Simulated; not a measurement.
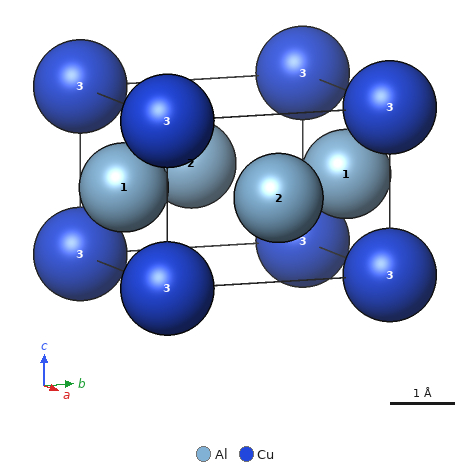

The structure as given in the input (spheres-only view of the cell of the calculation, seen slightly off an axis; atoms are numbered from 1 in the order of the input).

**Single-point calculation, with input and output: Al$_{2}$Cu**

System: Al$_{2}$Cu (P4/mmm, 3 atoms in the cell).
Method: DFT LDA, scalar-relativistic, plane waves, PAW, PAW set soft_1, no spin polarisation.

The structure derives from a Materials Project entry. Figures and captions count atoms from 1; the log counts them from 0 in places.

### Input
```yaml
crystal:
  lattice:
    - [3.7593, 0.0, 0.0]
    - [0.0, 3.7593, 0.0]
    - [0.0, 0.0, 2.6709]
  atoms:
    - { symbol: Al, position: [0.5, 0.0, 0.5] }
    - { symbol: Al, position: [0.0, 0.5, 0.5] }
    - { symbol: Cu, position: [0.0, 0.0, 0.0] }
basis:
  ecutwfc: 520.0
kpoints:
  mp_grid: { grid: [10, 10, 14] }
hamiltonian:
  xc: lda
  pseudopotentials: { kind: paw, paw: { folder: soft_1 } }
scf:
  occupations: { method: gaussian, width: 0.15 }
output:
  forces: true
  stress: true
  eigenvalues: true
  write_density: true
  write_potential: true
  elf: true
  volumetric_format: npy
```

Launch command:
```bash
dft run input.yaml --threads 2 --pin off --max-ram 4096MiB --backend cpu --events-out ev --progress --plain --runs-dir out
```

### The program's output
```
Warning: [file] the record states the generating functional pbe (its physics header spells it `PBE`), which answers neither for hamiltonian.xc's functional nor for the lda family's — results may be inconsistent (PPs are generated against a specific XC)
Warning: [file] the record states the generating functional pbe (its physics header spells it `PBE`), which answers neither for hamiltonian.xc's functional nor for the lda family's — results may be inconsistent (PPs are generated against a specific XC)
Engine: dft, aarch64-unknown-linux-gnu
Pseudopotentials: kind: paw
Pseudopotential: Al, paw, valence charge 3, recommended cutoff 420 eV (normal), [file]
Pseudopotential: Cu, paw, valence charge 19, recommended cutoff 420 eV (normal), [file]
Functional definition: SPW92
  exchange = slater_x
  correlation = pw_c
Crystal: 3 atoms, lattice volume = 37.746 Å³
Basis set: ecut = 520 eV, 1001 PW (Γ)
Bands: 17, of which v1, the nominal top of the filled ones, is band 13 counted from 1 (12 counted from 0)
Symmetry: 16 space group operations
Space group: P4/mmm (ITA 123), of the structure as read, at distance tolerance 3.4e-5 Å
k-points: 168 of 1400
Non-local potential: Al, projectors of the file, l = 0: 2, l = 1: 2, l = 2: 1
Non-local potential: Cu, projectors of the file, l = 0: 3, l = 1: 2, l = 2: 3, l = 3: 1
PAW form: soft (Blöchl's): semilocal exchange-correlation on the pseudo side does not see the compensation charge
PAW frozen core: Al, regenerated for the run's functional, and the local potential with it (the file was generated under x = pbe(κ = 0.804, μ = 0.2195149727645171), c = pbe(β = 0.06672455060314922))
PAW frozen core: Cu, regenerated for the run's functional, and the local potential with it (the file was generated under x = pbe(κ = 0.804, μ = 0.2195149727645171), c = pbe(β = 0.06672455060314922))
PAW one-centre angular grid: Al, 110 points (default); XC on 64 Gauss nodes
PAW one-centre angular grid: Cu, 590 points (default); XC on 64 Gauss nodes
Initial density: superposition of atomic densities (chi_scale 0.1, normalization cell, long waves kept (reshape's long-wave potential 0.00 eV rms))
Initial wavefunctions: pseudopotential atomic-orbital guess
Functional: x = slater, c = lda
SCF iter   1: F=—  HF=-7584.857848 eV  |F-HF|=—  |Δ(HF+E_count)|=         —  Δρ=3.51e-1  dr2=3.07e1  ethr=3.10e-3  ⟨swp⟩=5.2  Hψ=14422  notcnv=0
preconditioner: auto → Kerker (q_TF=auto, 2.547 Å⁻¹)  [metal: Δε(μ)=0.029 eV  Ē_g=8.459 eV  σ=0.150 eV  W_gap=0.11  n_scr=10 (ndim 8)  ℏωp=24.9 eV  f_vac=0.000  D(μ)=0.83/eV (n_scr^D=4)]
SCF iter   2: F=—  HF=-7581.605717 eV  |F-HF|=—  |Δ(HF+E_count)|=    3.25e0  Δρ=1.03e-1  dr2=3.30e0  ethr=3.10e-3  ⟨swp⟩=2.5  Hψ=7119  notcnv=0  defer=44
SCF iter   3: F=—  HF=-7581.045704 eV  |F-HF|=—  |Δ(HF+E_count)|=   5.60e-1  Δρ=5.26e-2  dr2=9.44e-1  ethr=3.10e-3  ⟨swp⟩=2.0  Hψ=4875  notcnv=0  defer=56
SCF iter   4: F=—  HF=-7580.910819 eV  |F-HF|=—  |Δ(HF+E_count)|=   1.35e-1  Δρ=1.18e-2  dr2=7.54e-2  ethr=3.10e-3  ⟨swp⟩=2.5  Hψ=4357  notcnv=0  defer=56
SCF iter   5: F=—  HF=-7580.909929 eV  |F-HF|=—  |Δ(HF+E_count)|=   8.89e-4  Δρ=3.81e-3  dr2=3.60e-3  ethr=3.02e-4  ⟨swp⟩=2.1  Hψ=5829  notcnv=0  defer=55
SCF iter   6: F=—  HF=-7580.909486 eV  |F-HF|=—  |Δ(HF+E_count)|=   4.43e-4  Δρ=8.71e-4  dr2=1.72e-4  ethr=1.44e-5  ⟨swp⟩=2.8  Hψ=5342  notcnv=0  defer=55
SCF iter   7: F=—  HF=-7580.909441 eV  |F-HF|=—  |Δ(HF+E_count)|=   4.52e-5  Δρ=8.08e-5  dr2=1.45e-6  ethr=6.88e-7  ⟨swp⟩=2.6  Hψ=4994  notcnv=0  defer=55
SCF iter   8: F=—  HF=-7580.909441 eV  |F-HF|=—  |Δ(HF+E_count)|=   6.53e-7  Δρ=1.09e-5  dr2=4.75e-8  ethr=4.00e-10  ⟨swp⟩=10.6  Hψ=22449  notcnv=0
SCF iter   9: F=-7580.909441 eV  HF=-7580.909441 eV  |F-HF|=3.60e-9  |Δ(HF+E_count)|=   4.11e-9  Δρ=4.97e-6  dr2=7.67e-9  ethr=1.90e-10  ⟨swp⟩=5.9  Hψ=15007  notcnv=0
SCF 1 converged in 9 iterations: F = -7580.909441 eV  dr2 = 7.67e-9
  greatest PAW one-centre occupation: 1.000 electrons in one spin orbital (limit 2), on the Cu atom at site 2 (counted from 0), in its partial waves of l = 0
```

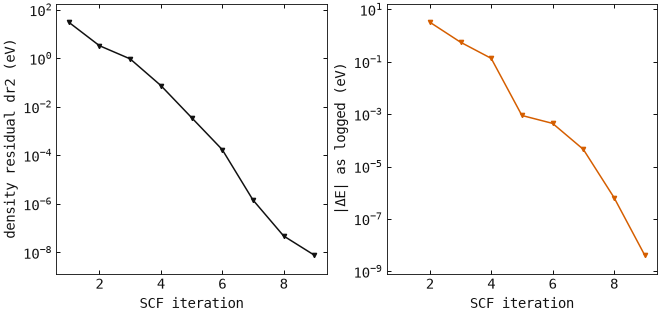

Convergence of the self-consistent field: density residual dr2 and size of the energy change against the SCF iteration. The residual falls at every step.

```
SCF converged after 9 iterations
Free energy (F): -7580.909441 eV
Harris-Foulkes:  -7580.909441 eV  (|F-HF|=3.60e-9)
Internal energy: -7580.900935 eV  (E = F + TS)
E sigma→0 (E₀):  -7580.905188 eV
Entropy (-TS):   -0.008506 eV (-2.835 meV/atom)
Fermi energy:    12.416177 eV
--- Per-component energies (eV) ---
  E_band       = -440.640282
  E_kinetic    = 323.221418
  E_local      = -6298.094797  (includes V_loc(G=0)·N_el)
  E_nonlocal   = 909.515352
  E_hartree    = 2763.191346
  E_xc         = -150.486974
  E_vxc        = -156.943815  (∫ρ·V_xc dr)
  E_paw        = -2633.421140  (= ΣΔE_a)
  E_vpaw       = -744.729434  (= ΣTr[D̂ρ^β])
  E_aug_tail   = 0.000324  (compensation charges beyond the density's cutoff)
  E_ewald      = -2495.387559
  E_core_change = 0.561094  (= ΣΔE_core)
  E_smearing   = -0.008506  (= −TS)
  E_closure    = -0.000000  (closes the sum)
  Σ components = -7580.909441   (vs F -7580.909441, Δ=0.00e0)
--- Forces (eV/Å), atoms counted from 1 ---
  atom   1  Al    -0.00000000    -0.00000000     0.00000000
  atom   2  Al    -0.00000000     0.00000000     0.00000000
  atom   3  Cu     0.00000000     0.00000000     0.00000000
  max |Σ_I F_I| component: 6.41e-31 eV/Å
--- Stress (GPa, compression-positive) ---
       33.874630       0.000000       0.000000
        0.000000      33.874630       0.000000
        0.000000       0.000000      31.152772
  P = ⅓ Tr σ = 32.9673 GPa (329.673 kbar)
--- Band table (eV; the first three rows and the last of 168) ---
  k-point 0: bands = ["-101.7294", "-59.5334", "-59.5334", "-59.5309", "0.1347", "5.8315", "6.1054", "7.1244", "7.3893", "7.3893", "9.5964", "9.5964", "13.2244", "13.4037", "19.4844", "20.0626", "20.0626"]
  k-point 1: bands = ["-101.7293", "-59.5332", "-59.5332", "-59.5327", "0.2445", "5.8627", "6.1549", "7.1379", "7.2715", "7.2715", "9.7959", "9.7959", "13.2852", "13.4658", "17.6014", "20.1584", "20.1584"]
  k-point 2: bands = ["-101.7289", "-59.5376", "-59.5329", "-59.5329", "0.5720", "5.9505", "6.2904", "7.0057", "7.0057", "7.1759", "10.3102", "10.3102", "13.4634", "13.6536", "15.4620", "20.3422", "20.4338"]
  k-point 167: bands = ["-101.7268", "-59.5664", "-59.5306", "-59.5306", "5.5451", "5.5451", "6.9901", "7.1491", "7.6261", "8.1534", "9.6994", "9.6994", "11.2049", "11.4538", "13.2694", "13.2694", "14.5692"]
```

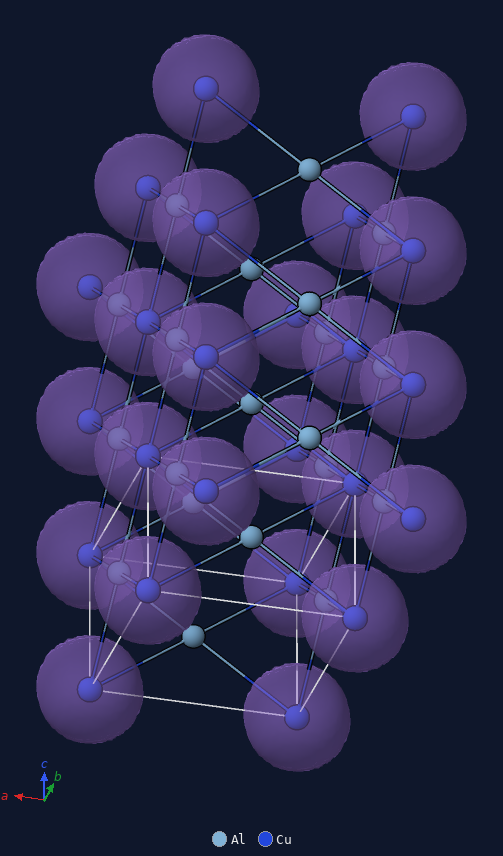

Isosurface of the valence charge density (pseudo) at 0.6 e/Å³ (purple), seen at an oblique angle. Sticks mark near contacts. The outline is the cell set on symmetry axes. At this value the density breaks into separate islands; it holds about 65 % of the electrons treated as valence (semicore included). It is pinched off along the Al–Cu (2.31 Å) contacts. On the grid the lowest density along these lines, outside the cores, is 0.34 e/Å³ (Al–Cu, 2.31 Å). The fields are those of the smooth PAW valence density.

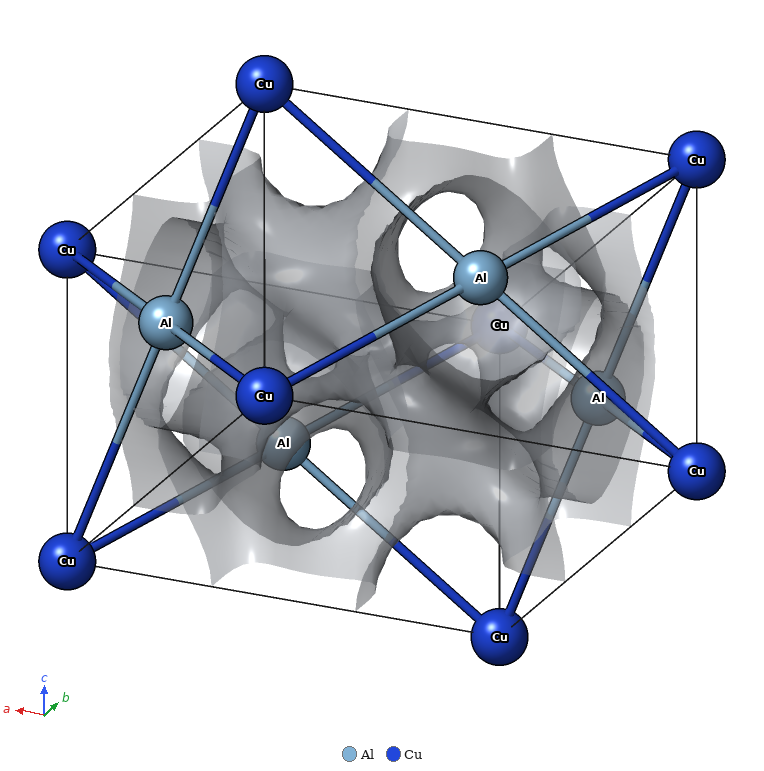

Isosurface of the electron localisation function at 0.5 (grey), seen at an oblique angle. Core shells and regions of very low density are left out. Sticks mark near contacts. The outline is the cell set on symmetry axes. Values along the shortest contacts: Al–Cu (2.31 Å): the ELF is about 0.45 at the midpoint, which marks metallic bonding.

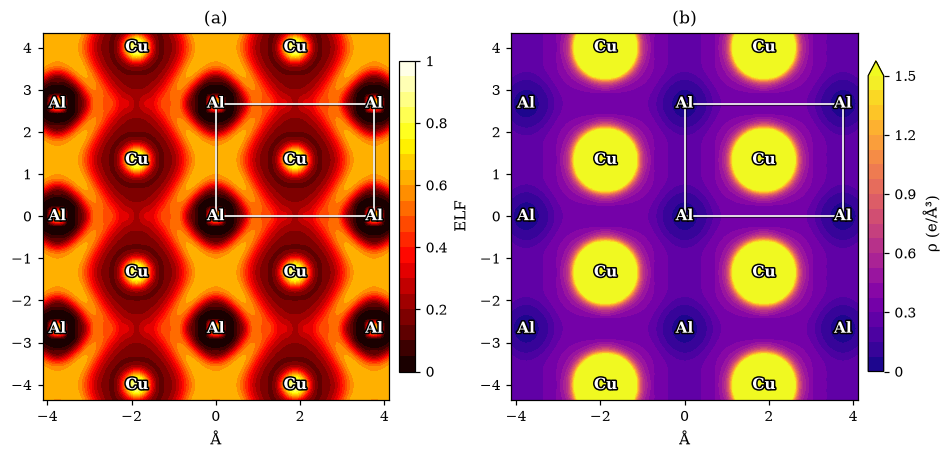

(a) ELF; (b) valence charge density (pseudo) on the (100) plane of the conventional cell. Al–Cu (2.31 Å): the density is about 0.41 e/Å³ at the midpoint; the ELF is about 0.45 at the midpoint (nearly free electrons, as in a simple metal). Away from the nuclei the density in this plane falls to 0.26 e/Å³ at its lowest. The strong features right at Cu lie inside the PAW spheres (semicore, d or f shells) and say nothing about bonding.

### Key numbers

| quantity | value |
| --- | --- |
| outcome | converged |
| space group (tolerance 0.01 Å) | P4/mmm (123) |
| electrons treated | 25 |
| free energy | −7580.9094 eV |
| Fermi energy | 12.416 eV |
| gap on the k-point mesh | none (metallic) |
| pressure | 32.97 GPa |
| largest force (length of the vector) | under 0.001 eV/Å |
| hardware | 2 threads of Arm Neoverse N1, 98 GiB of memory available, shared host |
| wall time | 12 s (CPU time 24 s) |
| peak memory | 0.39 GiB |

### Remarks

Warnings of the run: the PAW datasets were made with another functional. The cell is under a pressure of 33 GPa at this level, so it is not at its equilibrium volume.
